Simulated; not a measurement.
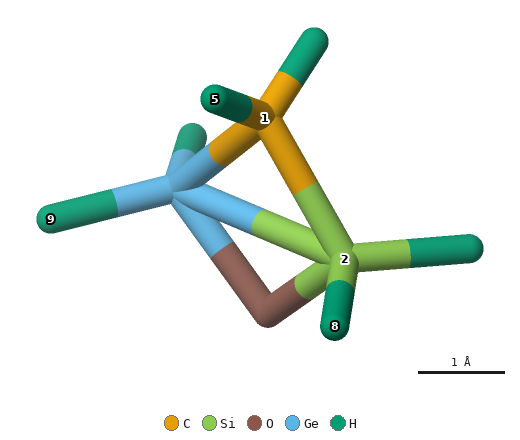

Fig. 1: The input geometry (stick view, seen at a tilt; atoms are numbered from 1 in the order of the input). Sticks mark near contacts.

# Single-point calculation, with input and output: CH₆GeOSi

- system: CH₆GeOSi, multiplicity 3
- method: ROKS wB97/cc-pVDZ

The geometry comes from this level: PBE0-D4/def2-TZVP.

**Input**
```yaml
crystal:
  periodic: [false, false, false]
  atoms:
    - {symbol: C, position_ang: [-0.742999, 0.725078, 0.011159]}
    - {symbol: Si, position_ang: [-0.031632, -0.536983, -1.206346]}
    - {symbol: O, position_ang: [1.094882, -1.114456, -0.130370]}
    - {symbol: Ge, position_ang: [0.615783, -0.007250, 1.235804]}
    - {symbol: H, position_ang: [-0.599988, 1.775520, -0.240497]}
    - {symbol: H, position_ang: [-1.771176, 0.562427, 0.333036]}
    - {symbol: H, position_ang: [-0.997073, -1.583684, -1.636814]}
    - {symbol: H, position_ang: [0.591682, 0.063369, -2.416304]}
    - {symbol: H, position_ang: [1.797404, 0.898600, 1.617649]}
    - {symbol: H, position_ang: [0.126119, -0.833923, 2.435585]}
basis:
  gaussian: {orbitals: cc-pVDZ, final_grid: {core_spheres: 20, valence_spheres: 16, degree: 47}}
magnetization: {spin_polarized: false, initial_magnetization: 2}
hamiltonian: {xc: {name: wB97}}
```

Run on 4 threads of Arm Neoverse V2, 23 GiB of memory available, shared host.

Launch command:
```bash
dft run in.yaml --threads 4 --pin off --events-out ev --progress --plain --max-ram 10444MiB
```

**Log**
```
Functional definition: wB97
  name "wB97"
  cite "Chai & Head-Gordon, J. Chem. Phys. 128, 084106 (2008) doi:10.1063/1.2834918"
  cite "Becke, J. Chem. Phys. 107, 8554 (1997) doi:10.1063/1.475007"
  parameter omega = 0.4/bohr
  parameter cx1 = 1.13116
  parameter cx2 = -2.74915
  parameter cx3 = 12.0900
  parameter cx4 = -5.71642
  parameter css1 = -2.55352
  parameter css2 = 11.8926
  parameter css3 = -26.9452
  parameter css4 = 17.0927
  parameter cos1 = 3.99051
  parameter cos2 = -17.0066
  parameter cos3 = 1.07292
  parameter cos4 = 8.88211
  # The coefficients of nought are those of the uniform gas.
  exchange = spin_sum(e_x_unif_sr(omega)*poly(b97_u_x, 1, cx1, cx2, cx3, cx4)) + exact_x_lr(omega)
  correlation = spin_sum(e_c_pw_same_spin*poly(b97_u_same, 1, css1, css2, css3, css4))
      + integral(e_c_pw_opposite_spin*poly(b97_u_opposite, 1, cos1, cos2, cos3, cos4))
1276 factors; their error is unknown
391 factors; integrals over basis functions are off by at most 2.0e-5 eV
mean field evaluation 1: about -67568.8052 eV, gradient 5.0e1 eV
mean field evaluation 2: about -67551.4198 eV, gradient 9.6e1 eV
mean field evaluation 4: about -67573.9176 eV, gradient 8.7e0 eV
mean field evaluation 8: about -67574.1840 eV, gradient 3.0e-1 eV
mean field evaluation 16: about -67574.1695 eV, gradient 1.5e-2 eV
mean field evaluation 32: about -67573.9670 eV, gradient 1.4e0 eV
mean field -67574.16948916 eV, -2483.3049253095 hartree, gradient 3.1e-5 eV, S^2 2.000000; 6 other end points of the search recorded, 0 dependent functions left out
reference -67574.16948192 eV, -2483.3049250436 hartree; 34, 32 occupied and 69, 71 virtual orbitals, 1276 factors
Total energy: -67574.16948192 eV, -2483.3049250436 hartree
```

**Results in brief**

| quantity | value |
| --- | --- |
| outcome | converged |
| total energy | −67574.1695 eV |
| ⟨S²⟩ | 2.000 |
| SCF solution under orbital rotations | stable |
| wall time | 15 s (CPU time 55 s) |
| peak memory | 0.43 GiB |
